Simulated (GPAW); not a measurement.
# BiTeI (P3m1): G0W0 with GPAW, start to end, part 2 of 2

Wanted: ground state, empty states, screening and self-energy for BiTeI (P3m1).

GPAW 26.7.0; LDA and many-body steps on it, plane waves. Known limits of the many-body steps: not at the basis limit; no spin-orbit coupling; coarse k mesh.

So far. Step 3 (Bands along the symmetry lines): The gap is 1.081 eV, −0.030 eV from the run before at this level. Step 4 (Empty states on the mesh, 3×3×4 mesh, 727 bands): On this mesh the gap is 1.197 eV. The earlier step found 1.111 eV, so this mesh misses an edge.

### 5. Screening and self-energy, 3×3×4 mesh, 333 bands, screening to 120 eV

G0W0 replaces the xc potential by the self-energy, built once from these orbitals. Only a window of levels is corrected, while the sums run over the empty bands that the input names.

This step: G0W0 on LDA, plane waves, PAW.

run.py reads:

```python
import json
import numpy as np
from gpaw.mpi import world
from gpaw.response.g0w0 import G0W0

gw = G0W0('full.gpw',
    filename='gw',
    kpts=[0, 2],
    bands=(12, 16),
    ecut=120,
    nbands=333,
    integrate_gamma='WS',
    ppa=True)
gw.calculate()
res = {mode: {k: v for k, v in r.items() if k != 'sigma_eskwn'}
       for mode, r in gw.all_results.items()}

if world.rank == 0:
    with open('result.json', 'w') as f:
        json.dump(res, f, default=lambda x: x.tolist())
```

On the command line:

```sh
$ mpirun -n 8 gpaw python run.py
```

Numbers of over 12 decimals in the logs are rounded to 6 here.

The log of the run:

```text
Using integrator: PointIntegrator
FrequencyGridDescriptor(from 0.000+0.000j to 0.000+27.211j eV, 2 points)
Nonperiodic BCs:  [False False False]
Using integrator: PointIntegrator
FrequencyGridDescriptor(from 0.000+0.000j to 0.000+27.211j eV, 2 points)
Nonperiodic BCs:  [False False False]
  ___  _ _ _
 |   || | | |
 | | || | | |
 |__ ||_____|
 |___|

BZ k-points: Symmetries present (total): 6

  [... matrices ...]
36 k-points: 3 x 3 x 4 Monkhorst-Pack grid + [0.000000,0.000000,1/8]
10 k-points in the irreducible part of the Brillouin zone
       k-points in crystal coordinates                weights
   0:     0.00000000    0.00000000    0.00000000          1/36
   1:     0.00000000    0.00000000    0.25000000          2/36
   2:     0.00000000    0.00000000    0.50000000          1/36
   3:     0.33333333    0.00000000   -0.25000000          6/36
   4:     0.33333333    0.00000000    0.00000000          6/36
   5:     0.33333333    0.00000000    0.25000000          6/36
   6:     0.33333333    0.00000000    0.50000000          6/36
   7:     0.33333333    0.33333333    0.00000000          2/36
   8:     0.33333333    0.33333333    0.25000000          4/36
   9:     0.33333333    0.33333333    0.50000000          2/36

Distributing spins, k-points and bands (1 x 2 x 4) over 8 processes
Number of blocks: 1

Quasi particle states:
k-points (IBZ indices): [0, 2]
Band range: (12, 16)
  [... matrices ...]
Computational parameters:
Plane wave cut-off: 120 eV
Number of bands: 333
Coulomb cutoff: None
Broadening: 0.1 eV

fxc modes: GW
Kernel: RPA
Using Godby-Needs plasmon-pole approximation:
  Fitting energy: i*E0, E0 = 1.000 Hartree
Summing all q:

Calculating screened Coulomb potential
No Coulomb truncation
FrequencyGridDescriptor(from 0.000+0.000j to 0.000+27.211j eV, 2 points)
Removing empty qpoint cache files...

Calculating chi0 body with:
    Ground state adapter containing:
    Number of spins: 1
    Number of kpoints: 36
    Number of irreducible kpoints: 10
    Number of completely occupied states: 14
    Number of partially occupied states: 14
    Occupied states memory: 4.306640625 M / cpu

    Linear response parametrization:
    q_c: [0.0, 0.0, 0.0]
    Number of frequency points: 2
    Planewave cutoff: 120.0
    Number of bands: 333
    Number of planewaves: 313
    Broadening (eta): 1e-06
    comm.size: 8
    kncomm.size: 8
    blockcomm.size: 1

    Memory estimate of potentially large arrays:
        chi0_wGG: 2.989777 M / cpu
Integrating chi0 body.

Symmetries of q_c:
    Direct symmetries (Uq -> q): 6
    Indirect symmetries (TUq -> q): 6
In total 12 allowed symmetries.

  [... matrices ...]
10 groups of equivalent kpoints. 72.222222% reduction.

Integral kind: response function
Integrating chi0 head and wings.

Symmetries of q_c:
    Direct symmetries (Uq -> q): 6
    Indirect symmetries (TUq -> q): 6
In total 12 allowed symmetries.

  [... matrices ...]
10 groups of equivalent kpoints. 72.222222% reduction.

Integral kind: response function wings

Calculating chi0 body with:
    Ground state adapter containing:
    Number of spins: 1
    Number of kpoints: 36
    Number of irreducible kpoints: 10
    Number of completely occupied states: 14
    Number of partially occupied states: 14
    Occupied states memory: 4.306640625 M / cpu

[... the further q-points ...]

Results:
f:      Occupation numbers
eps:     KS-eigenvalues [eV]
vxc:     KS vxc [eV]
exx:     Exact exchange [eV]
sigma:   Self-energies [eV]
dsigma:  Self-energy derivatives
Z:       Renormalization factors
qp:      QP-energies [eV]

k-point 0 (0): (0.000, 0.000, 0.000)                GW
band       f     eps     vxc     exx   sigma  dsigma       Z      qp
                                                                   GW
  12   1.000   3.075 -14.596 -16.406   1.398  -0.285   0.778   2.755
  13   1.000   3.366 -14.164 -15.426   1.043  -0.279   0.782   3.195
  14   0.000   5.331 -13.225  -9.457  -3.220  -0.264   0.791   5.765
  15   0.000   6.124 -14.007 -10.239  -3.201  -0.267   0.789   6.572

k-point 1 (2): (0.000, 0.000, 0.500)                GW
band       f     eps     vxc     exx   sigma  dsigma       Z      qp
                                                                   GW
  12   1.000   3.241 -14.821 -16.582   1.361  -0.283   0.779   2.929
  13   1.000   3.854 -14.460 -15.084   0.553  -0.273   0.786   3.798
  14   0.000   5.051 -13.453  -9.765  -3.113  -0.256   0.796   5.509
  15   0.000   5.877 -13.612  -9.966  -3.121  -0.264   0.791   6.293
```

Wall time 1.7 min (8 MPI ranks of Arm Neoverse V2, shared host); peak memory 4.3 GiB; 13 min of CPU time.

Numbers from this step:

| Property | Result |
| --- | --- |
| G0W0 gap on the points computed | 1.711 eV |
| least direct G0W0 gap on the computed points | 1.711 eV |
| Z at the valence top | 0.7857 |
| Z at the conduction bottom | 0.7962 |
| starting gap on the mesh | 1.197 eV |
| k of the valence top | 0, 0, 0.5 |
| k of the conduction bottom | 0, 0, 0.5 |

The gap on the mesh goes from 1.20 eV to 1.71 eV, a correction of +0.51 eV. The start differs from the 1.11 eV found before because the two sample other k points.

Limits: finite bands, cutoff and mesh; no spin-orbit coupling; coarse k mesh. v1 is the top filled band, c1 the lowest empty one. The levels before and after the correction (eV, zero at the valence-band top of each column):

|  | conduction bottom | valence top |
| --- | --- | --- |
| Kohn-Sham | 1.20 | 0.00 |
| G0W0 | 1.71 | 0.00 |

|  | level | energy (eV) |
| --- | --- | --- |
| Kohn-Sham | (0 0 0.5) v2 | -0.612 |
| Kohn-Sham | (0 0 0.5) v1 | 0.000 |
| Kohn-Sham | (0 0 0.5) c1 | 1.197 |
| Kohn-Sham | (0 0 0.5) c2 | 2.023 |
| G0W0 | (0 0 0.5) v2 | -0.869 |
| G0W0 | (0 0 0.5) v1 | 0.000 |
| G0W0 | (0 0 0.5) c1 | 1.711 |
| G0W0 | (0 0 0.5) c2 | 2.495 |

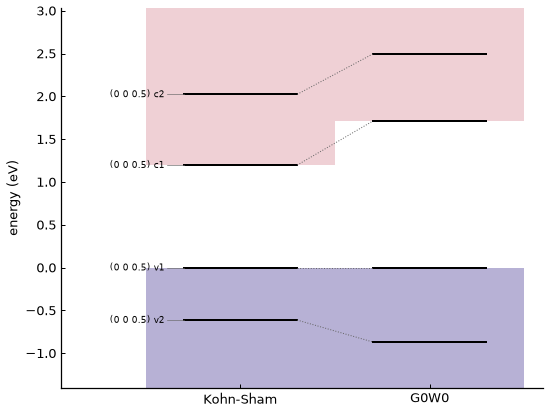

Levels before and after the correction. Shaded: valence and conduction bands.

### 6. Where the time went

Times are wall times on 8 MPI ranks of Arm Neoverse V2, shared host, good to a factor of about two.

| step | time | share | memory (GiB) |
| --- | --- | --- | --- |
| ground state | 5.5 s | 4 % | 1.4 |
| bands along the symmetry lines | 9.1 s | 6 % | 1.5 |
| empty states on the mesh | 31 s | 21 % | 4.5 |
| screening and self-energy | 1.7 min | 69 % | 4.3 |

### 7. Summary of results

* LDA gap: 1.08 eV, indirect
* G0W0 gap on the mesh: 1.71 eV
* G0W0 gap over the zone (rigid shift): 1.60 eV
* GW settings: 3×3×4 mesh, 333 bands, screening to 120 eV, Godby-Needs plasmon pole
* known limits: not at the basis limit; no spin-orbit coupling; coarse k mesh

G0W0 moves the gap on the mesh from 1.20 eV to 1.71 eV (+0.51 eV), with Z of 0.79 and 0.80 at the edges. The mesh misses the band edges by 0.12 eV in all; a rigid shift gives 1.60 eV for the zone. Only 2 of the mesh's irreducible points were corrected, so a valley elsewhere could overtake. The dearest step here is «screening and self-energy». Against experiment, by G0W0@LDA: the gap of 1.60 eV lies +1.22 eV from the measured 0.38 eV (kind not stated, quoted 2013). The calculation has static nuclei and no excitons; a measured gap holds zero-point and thermal motion, which mostly lowers it. A miss this large is more than these effects usually give: tightly bound excitons can cover part of it, absorption edges can read low, one-shot GW can overshoot, and the runs shown don't tell these apart. Bands and cutoff are finite, so the gap is not at the basis limit. The miss can reach some tenths of an eV and take either sign; the mesh is an error of its own. These stock PAW sets were not made for GW; the filled d or f shell of I and Te lies in the frozen core, which bears on start and correction. In the G0W0 run levels were corrected at 2 k points alone, so a gap called «on the mesh» is the least over those, and an edge elsewhere would be missed. A denser mesh or path gives a starting gap of 1.08 eV: the GW mesh misses a band edge, so its gaps are not the fundamental one. The 3×3×4 mesh is coarse for this cell, which bears on the long-range parts of exchange and screening. Where an edge is built on 6p states of lead, bismuth or thallium, scalar-relativistic gaps usually stand too wide, by a few tenths to over one eV. The many-body steps are scalar-relativistic: spin-orbit coupling is not in them.

[Paths, hosts, dates, memory and timing lines, banners, echoed tables and standing remarks are left out of the program output.]

[Logs are printed without paths, hosts, clocks, repeated set-up lines and the standing remarks that a program may print on its own settings, such as how far it seeks lower states.]

[Runs of the session that timed out or met a known fault of the program may be left out.]

[Hosts, paths, dates, database ids (printed as entryN), source tags and the programs' standing remarks are cut or masked in the printed files.]
